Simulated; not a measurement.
**RbBr3: how settings move the results**

Aim, for RbBr3: test the k-point mesh shifted by half a step.

Program: an electronic-structure code. Level of theory: DFT PBE, scalar-relativistic, plane waves, PAW. These are calculated values, not measurements.

1 further run of the same task is left out (it didn't finish).

## 1. The system as given

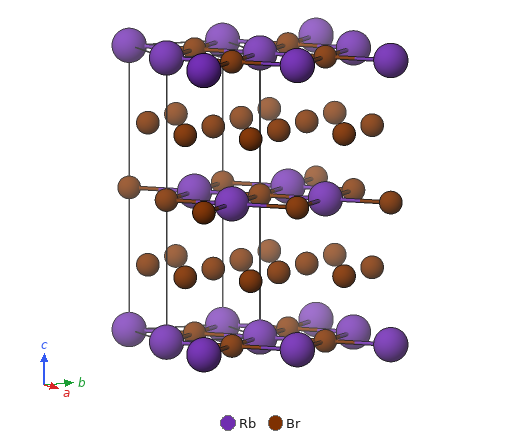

Start, viewed slightly off an axis; rubidium purple, bromine brown. 2×2×1 cells are drawn. Atoms on the faces are drawn again on the opposite ones. The cell drawn here is the conventional one.

As a file:

```
CELL_PARAMETERS angstrom
-2.25857 2.25857 6.43700
2.25857 -2.25857 6.43700
2.25857 2.25857 -6.43700
ATOMIC_POSITIONS crystal
Rb 0.00000 0.00000 0.00000
Br 0.75000 0.25000 0.50000
Br 0.25000 0.75000 0.50000
Br 0.50000 0.50000 0.00000
```

The structure comes from the Materials Project (structure only); it is used as listed.

## 2. The base input

input.yaml reads:

```yaml
crystal:
  lattice:
    - [-2.2585671, 2.2585671, 6.43700423]
    - [2.2585671, -2.2585671, 6.43700423]
    - [2.2585671, 2.2585671, -6.43700423]
  atoms:
    - { symbol: Rb, position: [0.0, 0.0, 0.0] }
    - { symbol: Br, position: [0.75, 0.25, 0.5] }
    - { symbol: Br, position: [0.25, 0.75, 0.5] }
    - { symbol: Br, position: [0.5, 0.5, 0.0] }
basis:
  ecutwfc: 420
kpoints:
  mp_grid: { grid: [14, 14, 14] }
hamiltonian:
  xc: pbe
scf:
  occupations: { method: gaussian, width: 0.1 }
output:
  forces: true
  stress: true
  eigenvalues: true
  populations: true
```

It was run beforehand and gave: -2904.8266 eV/atom at zero smearing, pressure 0.69 GPa, largest force 0.000 eV/Å, no gap on the mesh, in 7 SCF cycles and 12 s.

## 3. K-point mesh shifted by half a step set to 8×8×8

Edit input.yaml of step 2 so:

```diff
@@ -13,3 +13,3 @@
 kpoints:
-  mp_grid: { grid: [14, 14, 14] }
+  mp_grid: { grid: [8, 8, 8], shift: [0.5, 0.5, 0.5] }
 hamiltonian:
@@ -22,2 +22 @@
   eigenvalues: true
-  populations: true
```

What it wrote (excerpt; [...] marks lines left out):

```text
Warning: RAYON_NUM_THREADS=2 ignored (pool sized by the plan → 2); use --threads N
[...]
Pseudopotentials: kind: paw
Pseudopotential: Rb, paw, valence charge 9, recommended cutoff 420 eV (normal), Rb.paw
Pseudopotential: Br, paw, valence charge 7, recommended cutoff 420 eV (normal), Br.paw
Functional definition: PBE
[...]
Crystal: 4 atoms, lattice volume = 131.344 Å³
Basis set: ecut = 420 eV, 2549 PW (Γ), FFT grids on a1+a3, a2+a3, a3, exchange–correlation on 64×64×100 points (8 copies of the dense FFT grid, shifted against one another)
Bands: 19, of which v1, the nominal top of the filled ones, is band 15 counted from 1 (14 counted from 0)
Symmetry: 16 space group operations
Space group: I4/mmm (ITA 139), of the structure as read, at distance tolerance 5.1e-5 Å
k-points: 56 of 512
[...]
SCF iter   1: F=—  HF=-11619.327802 eV  |F-HF|=—  |Δ(HF+E_count)|=         —  Δρ=4.51e-3  dr2=1.15e-1  ethr=1.77e-3  ⟨swp⟩=8.9  Hψ=6212  notcnv=0
[...]
SCF iter   9: F=-11619.315351 eV  HF=-11619.315351 eV  |F-HF|=3.58e-9  |Δ(HF+E_count)|=   1.48e-8  Δρ=1.18e-6  dr2=6.05e-9  ethr=3.33e-10  ⟨swp⟩=4.7  Hψ=5299  notcnv=0
[...]
SCF converged after 9 iterations
Free energy (F): -11619.315351 eV
[...]
E sigma→0 (E₀):  -11619.300940 eV
Entropy (-TS):   -0.028823 eV (-7.206 meV/atom)
Fermi energy:    2.449238 eV
[...]
--- Forces (eV/Å), atoms counted from 1 ---
  atom   1  Rb     0.00000000     0.00000000    -0.00000000
  atom   2  Br     0.00000000    -0.00000000     0.00000000
  atom   3  Br     0.00000000    -0.00000000     0.00000000
  atom   4  Br     0.00000000    -0.00000000    -0.00000000
[...]
--- Stress (GPa, compression-positive) ---
        0.467357       0.000000      -0.000000
        0.000000       0.467357       0.000000
        0.000000       0.000000       1.126596
  P = ⅓ Tr σ = 0.6871 GPa (6.871 kbar)
--- Band table (eV; the first three rows and the last of 56) ---
  k-point 0: bands = ["-21.9831", "-11.9724", "-10.7745", "-10.1070", "-6.2046", "-6.1468", "-6.0341", "-0.6067", "-0.0064", "-0.0020", "1.4984", "1.7682", "1.9960", "2.2763", "2.4983", "2.8294", "8.3084", "9.2468", "9.7623"]
[...]
```

Run time: 2.8 s. Hardware: 2 threads of an x86-64 CPU, shared host; peak memory 0.48 GiB.

Read-out: -2904.8252 eV/atom at zero smearing, pressure 0.69 GPa and no gap on the mesh.

## 4. K-point mesh shifted by half a step set to 12×12×12

Edit input.yaml of step 3 so:

```diff
@@ -13,3 +13,3 @@
 kpoints:
-  mp_grid: { grid: [8, 8, 8], shift: [0.5, 0.5, 0.5] }
+  mp_grid: { grid: [12, 12, 12], shift: [0.5, 0.5, 0.5] }
 hamiltonian:
```

What it wrote (excerpt; [...] marks lines left out):

```text
Warning: RAYON_NUM_THREADS=2 ignored (pool sized by the plan → 2); use --threads N
[...]
[... 4 set-up lines as earlier in the session ...]
[...]
Crystal: 4 atoms, lattice volume = 131.344 Å³
Basis set: ecut = 420 eV, 2549 PW (Γ), FFT grids on a1+a3, a2+a3, a3, exchange–correlation on 64×64×100 points (8 copies of the dense FFT grid, shifted against one another)
Bands: 19, of which v1, the nominal top of the filled ones, is band 15 counted from 1 (14 counted from 0)
[... 2 set-up lines as earlier in the session ...]
k-points: 159 of 1728
[...]
SCF converged after 8 iterations
Free energy (F): -11619.317660 eV
[...]
E sigma→0 (E₀):  -11619.303626 eV
Entropy (-TS):   -0.028068 eV (-7.017 meV/atom)
Fermi energy:    2.443233 eV
[...]
--- Forces (eV/Å), atoms counted from 1 ---
  atom   1  Rb    -0.00000000     0.00000000    -0.00000000
  atom   2  Br     0.00000000    -0.00000000     0.00000000
  atom   3  Br     0.00000000    -0.00000000     0.00000000
  atom   4  Br     0.00000000     0.00000000     0.00000000
[...]
--- Stress (GPa, compression-positive) ---
        0.484726      -0.000000       0.000000
       -0.000000       0.484726      -0.000000
       -0.000000       0.000000       1.098173
  P = ⅓ Tr σ = 0.6892 GPa (6.892 kbar)
--- Band table (eV; the first three rows and the last of 159) ---
  k-point 0: bands = ["-21.9869", "-12.0177", "-10.7090", "-10.1003", "-6.2126", "-6.1330", "-6.0769", "-0.5155", "-0.2382", "-0.0648", "1.6029", "1.9898", "2.2392", "2.3773", "2.5142", "2.8013", "8.0274", "9.0011", "9.5074"]
[...]
```

Run time: 6.5 s. Hardware: 2 threads of an x86-64 CPU, shared host; peak memory 0.64 GiB.

This run gives -2904.8259 eV/atom at zero smearing, pressure 0.69 GPa and no gap on the mesh.

## 5. What the k-point mesh shifted by half a step changes

Energies are per atom, extrapolated to zero smearing, and count from the base run (14×14×14 mesh through Γ, Gaussian smearing of 0.1 eV). Pressure is positive in compression.

| shifted mesh | ΔE (meV/atom) | pressure (GPa) | irreducible points | SCF cycles | CPU time |
| --- | --- | --- | --- | --- | --- |
| 8×8×8 | 1.34 | 0.69 | 56 | 9 | 5 s |
| 12×12×12 | 0.66 | 0.69 | 159 | 8 | 13 s |

The times were taken beside other jobs on the same host; read them as orders of magnitude.

## 6. Summary of results

| quantity | value |
| --- | --- |
| largest energy shift, k-point mesh shifted by half a step | 1.34 meV/atom at 8×8×8 |

What this shows: The densest shifted mesh lands 0.66 meV/atom from the base run. The final runs have no spin polarisation, so no magnetic state was tried and one may lie lower.
